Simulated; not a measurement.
# Which axis? Three views of CaTa₂O₆

CaTa₂O₆ (space group Pnma, No. 62), a = 11.069 Å, b = 7.491 Å and c = 5.335 Å. The picture shows the structure after relaxing cell and atoms with PBEsol.

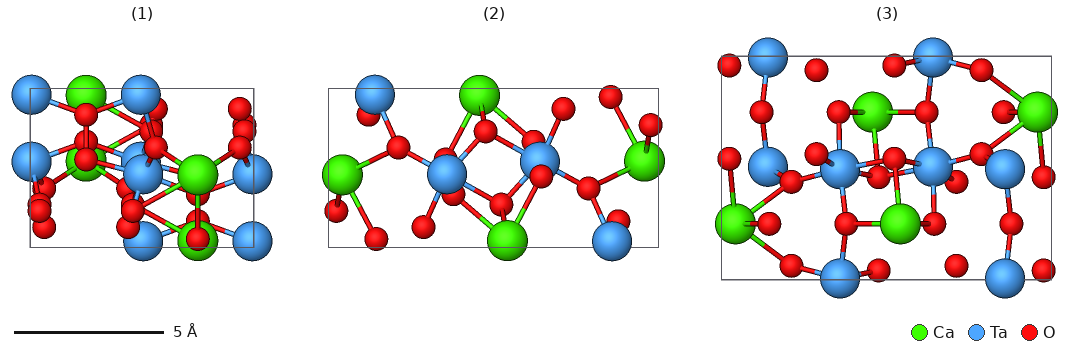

## Read from the plot

1. Panel (1) looks down which axis?
2. Panel (2) looks down which axis?
3. Panel (3) looks down which axis?

## Answers

1. Down a: its outline is spanned by b and c (7.49 by 5.33 Å), which the scale bar confirms.
2. Down b: its outline is spanned by a and c (11.07 by 5.33 Å), which the scale bar confirms.
3. Down c: its outline is spanned by a and b (11.07 by 7.49 Å), which the scale bar confirms.

Atoms that lie behind one another merge in such a view: the 36 balls drawn show at 34 places down a, 24 places down b and 36 places down c.

The run says nothing on whether this crystal structure is the stable one.

Run time: 5.6 min on 4 threads of Arm Neoverse V1, shared host (cell relaxation, PBEsol, CaTa2O6, 36 atoms, k-mesh 3×4×5, cutoff 420 eV).
